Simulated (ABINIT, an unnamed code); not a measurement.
# Excitons of TePb (Fm-3m): kernels and approximations, part 3 of 3

Wanted: excitons and ε₂ of TePb (Fm-3m), with cost.

ABINIT 10.8.3 and the unnamed code; LDA and many-body steps on it, plane waves. Known limits of the many-body steps: not at the basis limit; model gap, bands may invert with spin-orbit coupling; mesh may overstate the screening; no spin-orbit coupling; coarse k mesh; bindings not settled in the k mesh.

So far. Step 12 (Empty states on the mesh, 6×6×6 mesh, 37 bands): On this mesh the gap is 0.862 eV.

## (13) Denser, shifted k mesh (6×6×6)

This step: Bethe-Salpeter equation on LDA with a scissors shift, plane waves, norm-conserving pseudopotentials.

Contents of run.abi:

```
acell 3*1.0 Angstrom
rprim 
  -0.000000000000 3.231000000000 3.231000000000
  3.231000000000 0.000000000000 3.231000000000
  3.231000000000 3.231000000000 0.000000000000
ntypat 2
znucl 52 82
natom 2
typat 1 2
xred 
  0.500000000000 0.500000000000 0.500000000000
  0.000000000000 0.000000000000 0.000000000000
pp_dirpath "pseudos"
pseudos "Te.upf, Pb.upf"
ecut 39
ngkpt 6 6 6
nshiftk 1
shiftk 0.11 0.21 0.31
kptopt 3
chksymbreak 0
istwfk *1
occopt 1
irdwfk 1
optdriver 99
bs_calctype 1
mbpt_sciss 0.114 eV
bs_loband 21
nband 27
bs_exchange_term 1
bs_coulomb_term 21
bs_coupling 0
bs_algorithm 2
bs_freq_mesh 0 7 0.05 eV
zcut 0.15 eV
ecuteps 3
ecutwfn 19.5
inclvkb 2
mdf_epsinf 30.69
irdden 1
bs_haydock_niter 300
bs_haydock_tol -0.02 0
indata_prefix "in"
outdata_prefix "out"
tmpdata_prefix "tmp"
```

On the command line:

```sh
$ OMP_NUM_THREADS=1 mpirun -n 4 abinit run.abi > log
```

Numbers of over 12 decimals in the logs are rounded to 6 here.

Output:

```text
.Version 10.8.3 of ABINIT. v10.8.2 released Aug 2026.

 Symmetries : space group Fm -3 m (#225); Bravais cF (face-center cubic)
[... echo of the input left out ...]
== DATASET  1 ==================================================================
-   mpi_nproc: 4, omp_nthreads: 1 (-1 if OMP is not activated)

--- !DatasetInfo
iteration_state: {dtset: 1, }
dimensions: {natom: 2, nkpt: 216, mband: 27, nsppol: 1, nspinor: 1, nspden: 1, mpw: 1892, }
cutoff_energies: {ecut:  19.5, pawecutdg:  -1.0, }
[...]
0.0500  31.1723   0.1417  29.4623   0.1153  31.0486   0.1371
   0.1000  31.2405   0.2852  29.5182   0.2319  31.1148   0.2758
[...]
0.4000  32.6924   1.3136  30.6972   1.0388  32.5192   1.2538
   0.4500  33.1368   1.5452  31.0541   1.2100  32.9472   1.4675

== END DATASET(S) ==============================================================
================================================================================

 -outvars: echo values of variables after computation  --------
           etotal      0.0000000000E+00
            nband          27
             nkpt         216
          spgroup         225
 [... the other variables as echoed above ...]

 Calculation completed.
```

This step gave:

| Quantity | Value |
| --- | --- |
| direct gap of the transition levels | 0.9756 eV |
| transitions in the window | 2592 |
| Coulomb term of one mesh cell | 0.05455 eV |

Mean over the three Cartesian directions of q; broadening 0.15 eV; transition window only. Limits: finite bands, cutoff and mesh; no spin-orbit coupling; exciton not shown settled in the k mesh. ε₂ against photon energy; read off at these points:

```tsv
photon energy (eV)	BSE	no electron-hole interaction	Kohn-Sham, no shift
0.00	0	0	0
0.50	1.71	1.40	1.81
1.00	8.60	6.90	8.55
1.50	44.9	31.7	44.5
1.85	71.4	61.5	67.6
2.00	63.5	67.2	62.1
2.50	28.2	36.4	28.7
3.00	11.0	13.6	11.7
3.50	6.43	7.84	6.98
4.00	3.68	4.45	4.00
4.50	2.73	3.24	2.79
5.00	2.09	2.31	2.45
5.50	2.81	2.84	3.09
6.00	3.48	3.32	4.20
6.50	4.18	4.29	4.70
```

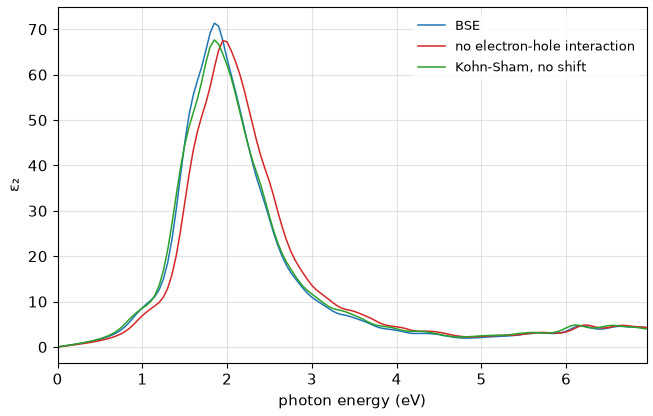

ε₂, plotted against photon energy.

## (14) Negative scissors

Changes to run.abi since step 13:

```diff
@@ -15,6 +15,6 @@
 ecut 39
-ngkpt 6 6 6
+ngkpt 4 4 4
 nshiftk 1
-shiftk 0.11 0.21 0.31
-kptopt 3
+shiftk 0 0 0
+kptopt 1
 chksymbreak 0
@@ -25,18 +25,15 @@
 bs_calctype 1
-mbpt_sciss 0.114 eV
+mbpt_sciss -3.0 eV
 bs_loband 21
-nband 27
+nband 26
 bs_exchange_term 1
-bs_coulomb_term 21
+bs_coulomb_term 11
 bs_coupling 0
-bs_algorithm 2
-bs_freq_mesh 0 7 0.05 eV
+bs_algorithm 1
+bs_freq_mesh 0 1 0.05 eV
 zcut 0.15 eV
-ecuteps 3
+ecuteps 3.6
 ecutwfn 19.5
 inclvkb 2
-mdf_epsinf 30.69
-irdden 1
-bs_haydock_niter 300
-bs_haydock_tol -0.02 0
+irdscr 1
 indata_prefix "in"
```

Output:

```text
.Version 10.8.3 of ABINIT. v10.8.2 released Aug 2026.

 Symmetries : space group Fm -3 m (#225); Bravais cF (face-center cubic)
================================================================================
 Values of the parameters that define the memory need of the present run
     intxc =       0    ionmov =       0      iscf =       7    lmnmax =       6
     lnmax =       6     mgfft =      36  mpssoang =       3    mqgrid =    3001
     natom =       2  nloc_mem =       1    nspden =       1   nspinor =       1
    nsppol =       1      nsym =      48    n1xccc =    2501    ntypat =       2
    occopt =       1   xclevel =       1
-    mband =          26        mffmem =           1         mkmem =           2
       mpw =        1893          nfft =       46656          nkpt =           8
================================================================================
  Rough estimation (10% accuracy) of disk space for files :
================================================================================

--------------------------------------------------------------------------------
------------- Echo of variables that govern the present computation ------------
--------------------------------------------------------------------------------
 -outvars: echo values of preprocessed input variables --------
            acell      1.8897261259E+00  1.8897261259E+00  1.8897261259E+00 Bohr

     bs_algorithm           1
     bs_freq_mesh      0.00000000E+00  3.67493222E-02  1.83746611E-03 Hartree
        bs_loband          21
      chksymbreak           0
             ecut      1.95000000E+01 Hartree
          ecuteps      3.60000000E+00 Hartree
          ecutwfn      1.95000000E+01 Hartree
-          fftalg         312
           irdscr           1
[...]
q = (  0.000000  1.122084  0.000000) [r.l.u.]
 q = (  0.000000  0.000000  1.122084) [r.l.u.]
 q = (  0.000000  0.971753  0.971753) [r.l.u.]
 q = (  0.971753  0.000000  0.971753) [r.l.u.]
 q = (  0.971753  0.971753  0.000000) [r.l.u.]
 Number of electrons calculated from density =   45.8246; Expected =   46.0000
 average of density, n =  0.100661
 r_s =    1.3336
 omega_plasma =   30.6046 [eV]

. Writing resonant excitonic Hamiltonian on file out_BSR; file size=   0.00 [Gb].
 Direct diagonalization of the resonant excitonic Hamiltonian, Matrix size= 576
. Using LAPACK sequential version.
 Excitonic eigenvalues in eV up to n=   32
****************************************-926.80213-881.52148-774.30040-721.99804
-686.54149-657.38385-593.51398-549.94627-510.92089-469.28987-458.46183-427.66903
-417.83570-375.13750-369.78072-361.01453-332.93219-326.32919-304.30216-295.48287
-272.63197-257.43943-251.10127-240.51368-229.66449-214.32957-208.45472-204.53147

 First excitonic eigenvalue= ******* [eV]
 Last  excitonic eigenvalue= 2364.12 [eV]

 GW  direct gap       0.00  0.00 [eV]
 EXC direct gap       0.03  0.00 [eV]
 EXC binding energy  -0.03  0.00 [eV]

 Excitonic eigenvalues up to the GW energy gap [eV]

 Macroscopic dielectric function:
 omega [eV] <KS_RPA_nlf>  <GW_RPA_nlf>  <BSE>
   0.0000  45.0951   0.0000 -51.6236   0.0000  40.8658   0.0000
   0.0500  45.1563   0.4128 -52.3224  -0.6844  40.6213   2.1327
   0.1000  45.3410   0.8395 -53.9507  -2.4653  40.0957   3.9630
[...]
0.4000  49.3997   5.0361 -46.8673 -19.8282  37.1377  11.2545
   0.4500  50.5685   6.5227 -46.6958 -19.2981  37.3565  12.6893

 Writing KS-RPA macroscopic dielectric function without local fields to file: out_RPA_NLF_MDF
 Writing GW-RPA macroscopic dielectric function without local fields to file: out_GW_NLF_MDF
 Writing EXC Macroscopic dielectric function to file: out_EXC_MDF

--- !ERROR
message: |
    The integral of the imaginary of dielectric function is negative !!!

--- !ERROR
message: |
    The integral of the imaginary of dielectric function is negative !!!

--- from the log ---
The integral of the imaginary of dielectric function is negative !!!
```

The run stopped with an error.

The program's words: The integral of the imaginary of dielectric function is negative !!!

The fault put into this input: negative scissors.

## (15) The runs together

```tsv
run	mesh	transitions	broadening (eV)	direct gap (eV)	lowest state (eV)	binding (eV)	mesh cell's term (eV)	tallest peak (eV)	height
excitons	4×4×4	768	0.15	0.768	0.730	0.038	0.057	1.30	84.2
triplet (no exchange term)	4×4×4	576	0.15	0.768	0.708	0.060	0.057	-	-
beyond Tamm-Dancoff	4×4×4	576	0.15	0.768	0.730	0.038	0.057	1.30	83.1
model screening	4×4×4	768	0.15	0.768	-	-	0.082	1.30	81.6
shifted k mesh (4×4×4)	4×4×4	768	0.15	1.143	-	-	0.082	1.80	87.5
denser, shifted k mesh (6×6×6)	6×6×6	2592	0.15	0.976	-	-	0.055	1.85	71.4
```

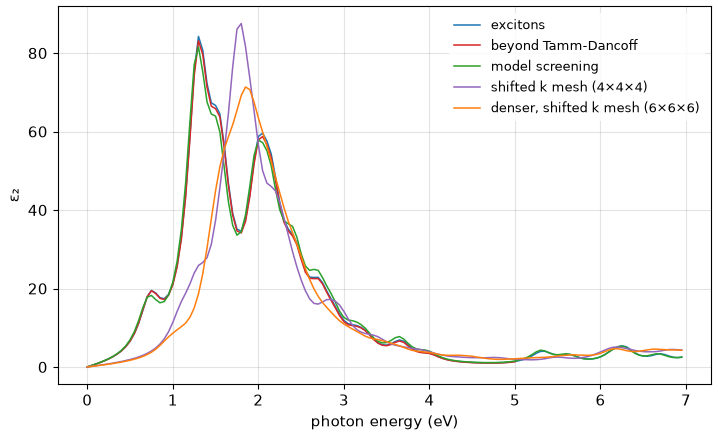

The spectra of the runs.

## (16) Summary of results

```yaml
excitons: lowest state 0.730 eV (not settled in the k mesh)
triplet_no_exchange_term: lowest state 0.708 eV (not settled in the k mesh)
beyond_tamm_dancoff: lowest state 0.730 eV (not settled in the k mesh)
model_screening: tallest peak 1.3 eV
shifted_k_mesh_4x4x4: tallest peak 1.8 eV
denser_shifted_k_mesh_6x6x6: tallest peak 1.9 eV
```

On the 4×4×4 mesh the lowest exciton lies at 0.730 eV, 0.038 eV below the direct gap; one cell of the mesh carries a screened Coulomb term of 0.06 eV, so this binding is not shown settled. That state is dark or weak; the first strong one lies at 0.735 eV. Bindings below are those of the lowest state. Triplet (no exchange term), against «excitons (4×4×4)»: the lowest state moves by −0.022 eV (keys changed: nband, bs_exchange_term and bs_freq_mesh). Triplets are dark. Beyond Tamm-Dancoff, against «excitons (4×4×4)»: the lowest state stays within 0.01 eV (keys changed: nband, bs_coupling and bs_freq_mesh). Model screening, against «excitons (4×4×4)»: the tallest peak stays (keys changed: bs_coulomb_term, bs_algorithm, irdscr, mdf_epsinf, irdden, bs_haydock_niter and bs_haydock_tol). Shifted k mesh (4×4×4), against «model screening (4×4×4)»: the tallest peak goes from 1.30 eV to 1.80 eV (keys changed: shiftk, kptopt and ecuteps). Denser, shifted k mesh (6×6×6), against «shifted k mesh (4×4×4)»: the tallest peak goes from 1.80 eV to 1.85 eV (keys changed: ngkpt). For «beyond Tamm-Dancoff» the program prints the energy to 0.01 eV alone, so further digits and smaller shifts mean nothing. A rigid shift treats all transitions alike. In the G0W0 table the openings from the upper filled bands to the empty bands at the same k run from +0.11 to +0.60 eV (median +0.47), where the shift is +0.11 eV, so peaks stand off by such differences. Lines within a few meV of each other can be one level split by numerical noise, or distinct levels. Screening is static and electronic alone, and only transitions inside the band window count. Where an edge is built on 6p states of lead, bismuth or thallium, scalar-relativistic gaps usually stand too wide, by a few tenths to over one eV. The many-body steps are scalar-relativistic: spin-orbit coupling is not in them.

[Paths, hosts, dates, memory and timing lines, banners, echoed tables and standing remarks are left out of the program output.]

[Logs are printed without paths, hosts, clocks, repeated set-up lines and the standing remarks that a program may print on its own settings, such as how far it seeks lower states.]

[Runs of the session that timed out or met a known fault of the program may be left out.]

[Hosts, paths, dates, database ids (printed as entryN), source tags and the programs' standing remarks are cut or masked in the printed files.]

[G0W0 gaps are taken among the corrected bands and points alone; a level outside them can change the order at an edge.]

[Where the unnamed code stands beside ABINIT at settings called matched, ABINIT's density can come from a denser mesh and the files from another edition; pairs whose starting gaps differed by over 0.03 eV were left out, so agreement reads better than it is.]
